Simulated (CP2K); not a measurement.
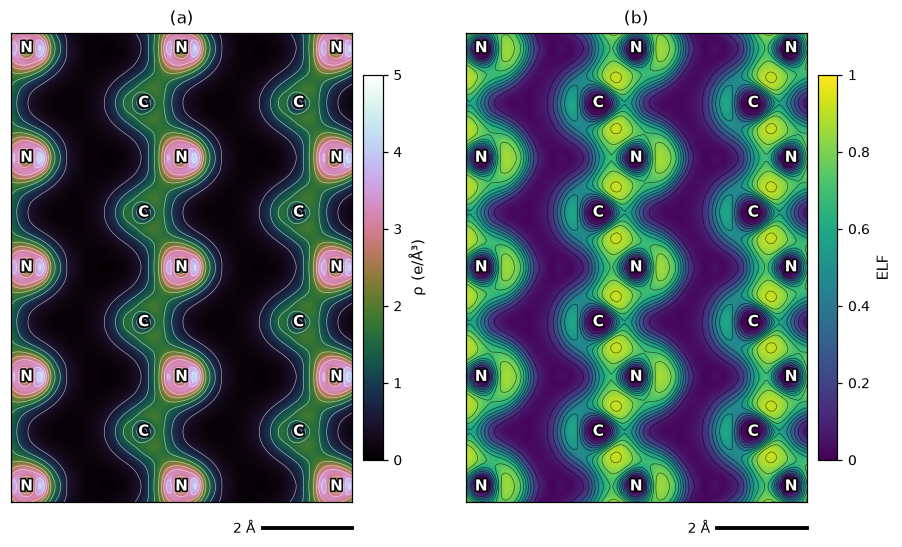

Figure. C3N4. (a) valence charge density (pseudo); (b) ELF on the (101̄) plane of the conventional cell.

Space group P-43m; a structure from a database of computed crystals, not necessarily the ambient phase; computed pressure about 3 GPa in this cell.

The calculation used Kohn-Sham DFT of a periodic cell, PBE, GTH-PBE with UZH-TZVP basis (CP2K 2026.2).

In a pseudopotential calculation such maps are meaningful between the atoms, not at the nuclei.

> Interpret the plot.

The section cuts through N and C sites.
C–N (1.49 Å): the density is about 1.8 e/Å³ at the midpoint; the ELF peaks at about 0.90 between the atoms; a covalent bond.
Between the atoms the lowest density in this plane is 0.05 e/Å³.

> Does the calculation give a band gap?

It is gapped, with a Kohn–Sham gap of 2.5 eV on the k-point mesh (the band edges may lie off the mesh, which would make the gap smaller).

The PBE single point behind this (7 atoms in its input) took 63 s on one thread of Intel Xeon Platinum 8559C (Emerald Rapids). Command: `OMP_NUM_THREADS=1 cp2k.psmp -i c3n4_scf.inp -o c3n4_scf.out`. The host was shared with other jobs, which can slow a run.
